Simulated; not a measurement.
## SrGaGeH: single-point calculation

- system: SrGaGeH (P3m1, 4 atoms in the cell)
- method: DFT, PBEsol, all-electron LAPW, scalar-relativistic; levels at fixed fractional wave vectors of a strained or displaced cell, no spin polarisation

The structure derives from an entry of the Crystallography Open Database. It belongs to a series of runs on one base structure; here: film at in-plane strain -0.02. Figures and captions count atoms from 1; the log counts them from 0 in places.

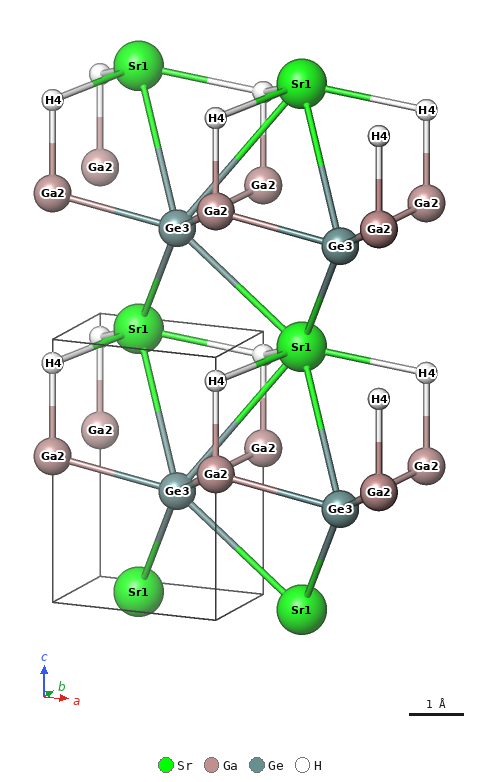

*The input geometry (ball-and-stick view of the cell of the calculation, repeated 2 × 1 × 2, seen slightly off an axis; atoms are numbered from 1 in the order of the input).*

## The input
```yaml
crystal:
  lattice:
    - [4.1145017021, 0.0, 0.0]
    - [-2.05725085105, 3.56326299793, 0.0]
    - [0.0, 0.0, 4.93184230156]
  atoms:
    - { symbol: Sr, position: [0.333333333333, 0.666666666667, -0.002725606453] }
    - { symbol: Ga, position: [0.0, 0.0, 0.555551905966] }
    - { symbol: Ge, position: [0.666666666667, 0.333333333333, 0.435614221605] }
    - { symbol: H, position: [0.0, 0.0, 0.910159478882] }
kpoints:
  mp_grid: { grid: [10, 10, 8] }
scf:
  occupations: { method: fixed }
  convergence: { dr2_threshold: 1.0e-10 }
hamiltonian:
  xc: pbesol
  pseudopotentials: { kind: all_electron, lapw: { basis_error: 0.0005 } }
output:
  forces: true
  stress: true
  eigenstates:
    kpoints:
      - [0.0, 0.0, 0.0]
      - [0.5, -0.5, 0.0]
      - [0.0, 0.5, 0.0]
      - [0.5, 0.0, 0.0]
      - [0.0, 0.0, 0.5]
      - [-0.5, 0.0, -0.5]
      - [-0.5, 0.5, 0.5]
      - [0.0, -0.5, 0.5]
  eigenvalues: true
```

Command:
```bash
dft run input.yaml --threads 1 --pin off --max-ram 3072MiB --backend cpu --events-out ev --progress --plain --runs-dir out
```

## What the program printed
```
LAPW: plane waves up to 10.146 Å⁻¹, error target 5.0e-4 eV per atom; small_component_spin mean_spin; H in spheres of 0.585 Å, 1 of its electrons in bands, Dirac shells []; Ga in spheres of 1.164 Å, 21 of its electrons in bands, Dirac shells []; Ge in spheres of 1.164 Å, 22 of its electrons in bands, Dirac shells []; Sr in spheres of 1.164 Å, 28 of its electrons in bands, Dirac shells [] (how accurate: hamiltonian.pseudopotentials.lapw.basis_error, Limitations)
Engine: dft, x86_64-unknown-linux-gnu
Pseudopotentials: kind: all_electron
Pseudopotential: Sr, LAPW, valence charge 28, lapw/all_electron/scalar/gaussian/Sr, Koelling and Harmon's equation, gaussian nucleus
Pseudopotential: Ga, LAPW, valence charge 21, lapw/all_electron/scalar/gaussian/Ga, Koelling and Harmon's equation, gaussian nucleus
Pseudopotential: Ge, LAPW, valence charge 22, lapw/all_electron/scalar/gaussian/Ge, Koelling and Harmon's equation, gaussian nucleus
Pseudopotential: H, LAPW, valence charge 1, lapw/all_electron/scalar/gaussian/H, Koelling and Harmon's equation, gaussian nucleus
Functional definition: PBEsol
  exchange = pbesol_x
  correlation = pbesol_c
davidson cushion auto → on  (no smearing: the cushion is to keep the highest requested band from converging to the state above it; pin scf.eigensolver.cushion to override)
Crystal: 4 atoms, lattice volume = 72.306 Å³
Basis set: ecut = 392.17115355613134 eV, 1311 PW (Γ), exchange–correlation at level 2
Bands: 44, of which v1, the nominal top of the filled ones, is band 36 counted from 1 (35 counted from 0)
Symmetry: 6 space group operations
Space group: P3m1 (ITA 156), of the structure as read, at distance tolerance 4.2e-5 Å
k-points: 94 of 800 (time reversal used)
Non-local potential: Sr, projectors of the file, none
Non-local potential: Ga, projectors of the file, none
Non-local potential: Ge, projectors of the file, none
Non-local potential: H, projectors of the file, none
Initial density: superposition of atomic densities (chi_scale 0.1, normalization cell, long waves kept (reshape's long-wave potential 0.01 eV rms))
Initial wavefunctions: plane waves of lowest kinetic energy (no species holds an atomic orbital)
Functional: x = pbesol(κ = 0.804, μ = 0.12345679012345678), c = pbesol(β = 0.046)
iter 1 solved again at ethr=1.51e-3 eV; its pass at ethr=1.00e-1 eV (dr2=1.09e0 eV) is discarded
SCF iter   1: F=—  HF=-196420.211342 eV  |F-HF|=—  |Δ(HF+E_count)|=         —  Δρ=3.62e-2  dr2=1.09e0  ethr=1.51e-3  ⟨swp⟩=2.0  Hψ=25696  notcnv=0
preconditioner: auto → Resta (q_TF=auto, 2.726 Å⁻¹)  ε∞=2.9  [insulator: Δε(μ)=0.733 eV  Ē_g=19.191 eV  n_scr=22 (ndim 8)  ℏωp=26.2 eV  f_vac=0.000  ε∞_Penn≈2.9]
SCF iter   2: F=—  HF=-196419.834723 eV  |F-HF|=—  |Δ(HF+E_count)|=   3.77e-1  Δρ=1.81e-2  dr2=3.05e-1  ethr=1.51e-3  ⟨swp⟩=3.0  Hψ=12309  notcnv=0
SCF iter   3: F=—  HF=-196419.764944 eV  |F-HF|=—  |Δ(HF+E_count)|=   6.98e-2  Δρ=6.28e-3  dr2=3.55e-2  ethr=4.24e-4  ⟨swp⟩=3.0  Hψ=12609  notcnv=0
SCF iter   4: F=—  HF=-196419.726764 eV  |F-HF|=—  |Δ(HF+E_count)|=   3.82e-2  Δρ=2.42e-3  dr2=5.18e-3  ethr=4.94e-5  ⟨swp⟩=3.0  Hψ=12557  notcnv=0
iter 5 solved again at ethr=4.77e-7 eV; its pass at ethr=7.20e-6 eV (dr2=3.44e-4 eV) is discarded
SCF iter   5: F=—  HF=-196419.728053 eV  |F-HF|=—  |Δ(HF+E_count)|=         —  Δρ=5.70e-4  dr2=3.44e-4  ethr=4.77e-7  ⟨swp⟩=2.0  Hψ=21852  notcnv=0
the basis was enlarged: its passes take 222.6 KiB over the memory plan, 1 of 1 planned eigensolver slots
SCF iter   6: F=—  HF=-196419.727323 eV  |F-HF|=—  |Δ(HF+E_count)|=   7.29e-4  Δρ=2.90e-4  dr2=6.87e-5  ethr=4.77e-7  ⟨swp⟩=3.0  Hψ=12731  notcnv=0
SCF iter   7: F=—  HF=-196419.727345 eV  |F-HF|=—  |Δ(HF+E_count)|=   2.20e-5  Δρ=9.06e-5  dr2=5.25e-6  ethr=9.55e-8  ⟨swp⟩=3.0  Hψ=13220  notcnv=0
SCF iter   8: F=—  HF=-196419.727346 eV  |F-HF|=—  |Δ(HF+E_count)|=   6.46e-7  Δρ=3.47e-5  dr2=9.12e-7  ethr=7.29e-9  ⟨swp⟩=3.0  Hψ=12939  notcnv=0
SCF iter   9: F=—  HF=-196419.727346 eV  |F-HF|=—  |Δ(HF+E_count)|=   3.22e-7  Δρ=7.12e-6  dr2=5.11e-8  ethr=1.27e-9  ⟨swp⟩=3.0  Hψ=13208  notcnv=0
SCF iter  10: F=—  HF=-196419.727346 eV  |F-HF|=—  |Δ(HF+E_count)|=   3.02e-8  Δρ=2.13e-6  dr2=4.38e-9  ethr=7.10e-11  ⟨swp⟩=3.0  Hψ=13266  notcnv=0
SCF iter  11: F=—  HF=-196419.727346 eV  |F-HF|=—  |Δ(HF+E_count)|=  7.57e-10  Δρ=6.75e-7  dr2=3.81e-10  ethr=9.69e-12 (applied; sched 6.09e-12)  ⟨swp⟩=3.0  Hψ=12902  notcnv=0
SCF iter  12: F=—  HF=-196419.727346 eV  |F-HF|=—  |Δ(HF+E_count)|=  6.98e-10  Δρ=3.36e-7  dr2=1.07e-10  ethr=9.06e-12 (applied; sched 1.00e-12)  ⟨swp⟩=2.0  Hψ=12118  notcnv=0
SCF iter  13: F=-196419.727346 eV  HF=-196419.727346 eV  |F-HF|=2.04e-10  |Δ(HF+E_count)|=  4.07e-10  Δρ=1.61e-7  dr2=2.26e-11  ethr=9.06e-12 (applied; sched 1.00e-12)  ⟨swp⟩=2.0  Hψ=12118  notcnv=0
SCF 1 converged in 13 iterations: F = -196419.727346 eV  dr2 = 2.26e-11
```

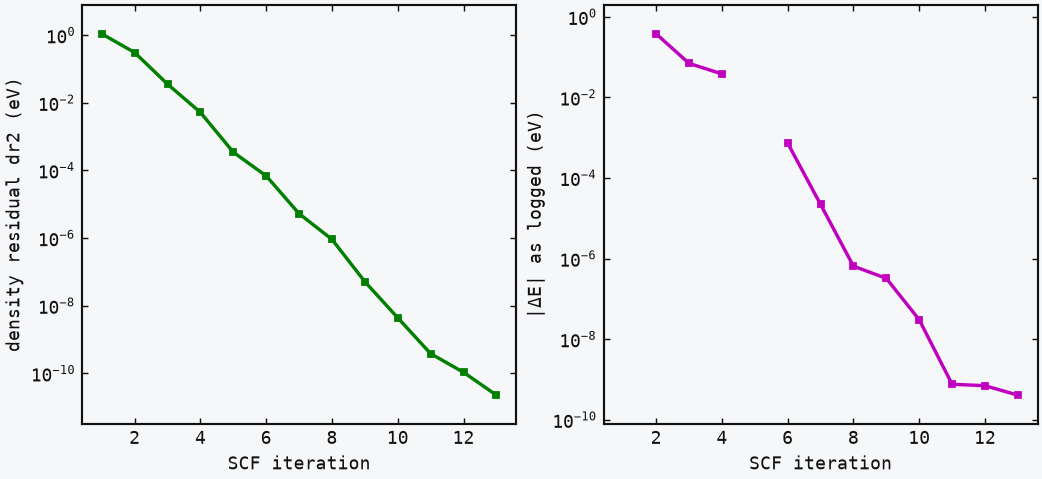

*Convergence of the self-consistent field: density residual dr2 and size of the energy change against the SCF iteration.*

The residual falls at every step.

```
NSCF: frozen V_eff on 8 k-points
SCF converged after 13 iterations
Free energy (F): -196419.727346 eV
Harris-Foulkes:  -196419.727346 eV  (|F-HF|=2.04e-10)
Internal energy: -196419.727346 eV  (E = F + TS)
E sigma→0 (E₀):  -196419.727346 eV
Fermi energy:    10.937374 eV
--- Per-component energies (eV) ---
  E_band       = -5029.272797
  E_kinetic    = 201204.358737
  E_xc         = -6969.679421
  E_electrostatic = -390654.406662  (all electrons and nuclei)
  E_smearing   = -0.000000  (= −TS)
  E_closure    = 0.000000  (closes the sum)
  E_atoms      = -196404.168251  (free atoms, spherical and without spin; not in F)
  Σ components = -196419.727346   (vs F -196419.727346, Δ=0.00e0)
  Basis errors (estimates in eV, not in F): energy 2.1e-4 per atom: plane waves 1.9e-4 (1.2e-4 summed), levels above the bands 0.0e0, relativity 4.0e-8, radial functions 1.5e-5, core shells 2.0e-10; eigenvalues (radial functions only) 4.0e-6; not estimated: angular momenta, meshes, grids; target (lapw.basis_error) 5.0e-4; muffin-tin radii H 0.585 Å, Ga 1.164 Å, Ge 1.164 Å, Sr 1.164 Å
--- Forces (eV/Å), atoms counted from 1 ---
  atom   1  Sr     0.00000000    -0.00000000     0.00146315
  atom   2  Ga     0.00000000    -0.00000000     0.00021558
  atom   3  Ge    -0.00000000     0.00000000    -0.00092091
  atom   4  H     -0.00000000     0.00000000    -0.00075874
  max |Σ_I F_I| component: 9.24e-7 eV/Å
--- Stress (GPa, compression-positive) ---
        3.495984      -0.000000       0.000000
       -0.000000       3.495984      -0.000000
        0.000000      -0.000000       0.005854
  P = ⅓ Tr σ = 2.3326 GPa (23.326 kbar)
--- Band table (eV; the first three rows and the last of 94) ---
  k-point 0: bands = ["-316.2992", "-238.9065", "-238.8966", "-238.8966", "-151.6661", "-132.4485", "-111.1029", "-111.0998", "-111.0998", "-111.0925", "-111.0925", "-98.9861", "-98.9861", "-98.9475", "-83.3662", "-83.3398", "-83.3398", "-24.1341", "-12.9831", "-12.9831", "-12.9269", "-12.9269", "-12.9190", "-6.3183", "-6.1003", "-6.1003", "-4.0212", "-3.9528", "-3.9528", "-3.9055", "-3.9055", "0.1053", "6.0510", "8.9652", "10.3823", "10.3823", "11.9613", "14.5221", "14.5221", "15.3225", "15.4431", "15.4431", "15.5523", "15.5523"]
  k-point 1: bands = ["-316.2992", "-238.9065", "-238.8966", "-238.8966", "-151.6661", "-132.4485", "-111.1029", "-111.0998", "-111.0998", "-111.0925", "-111.0925", "-98.9861", "-98.9861", "-98.9475", "-83.3662", "-83.3398", "-83.3398", "-24.1340", "-12.9831", "-12.9831", "-12.9270", "-12.9270", "-12.9189", "-6.3320", "-6.0998", "-6.0998", "-4.0202", "-3.9532", "-3.9532", "-3.9052", "-3.9052", "0.1859", "5.7475", "9.2650", "10.4447", "10.4447", "12.0267", "14.0645", "14.0645", "15.0962", "15.0962", "15.2231", "16.1216", "16.2765"]
  k-point 2: bands = ["-316.2992", "-238.9065", "-238.8966", "-238.8966", "-151.6661", "-132.4485", "-111.1029", "-111.0998", "-111.0998", "-111.0925", "-111.0925", "-98.9861", "-98.9861", "-98.9475", "-83.3662", "-83.3398", "-83.3398", "-24.1336", "-12.9830", "-12.9830", "-12.9270", "-12.9270", "-12.9187", "-6.3646", "-6.0987", "-6.0987", "-4.0177", "-3.9542", "-3.9542", "-3.9046", "-3.9046", "0.3964", "5.1321", "9.8948", "10.6151", "10.6151", "12.1486", "13.4622", "13.4622", "14.5371", "14.5371", "14.5862", "16.7002", "17.4401"]
  k-point 93: bands = ["-316.2992", "-238.9065", "-238.8966", "-238.8966", "-151.6661", "-132.4485", "-111.1029", "-111.0998", "-111.0998", "-111.0925", "-111.0925", "-98.9861", "-98.9861", "-98.9475", "-83.3662", "-83.3398", "-83.3398", "-24.1112", "-12.9828", "-12.9811", "-12.9287", "-12.9273", "-12.9150", "-6.3573", "-6.2971", "-6.2769", "-3.9814", "-3.9716", "-3.9355", "-3.9031", "-3.8971", "2.6563", "3.7958", "6.6765", "7.7096", "9.4833", "13.4629", "14.9114", "15.4568", "15.7651", "16.2456", "16.7428", "17.0632", "17.8775"]
```

## Summary

```csv
quantity,value
outcome,converged
space group (tolerance 0.01 Å),P3m1 (156)
electrons in bands (core shells apart),72
free energy,−196419.7273 eV
Fermi energy,10.937 eV
gap on the k-point mesh,0.54 eV
pressure,2.33 GPa
largest force (length of the vector),0.001 eV/Å
hardware,"1 thread of Intel Xeon (Granite Rapids), 64 GiB of memory available, shared host"
wall time,2.1 min
peak memory,0.93 GiB
```
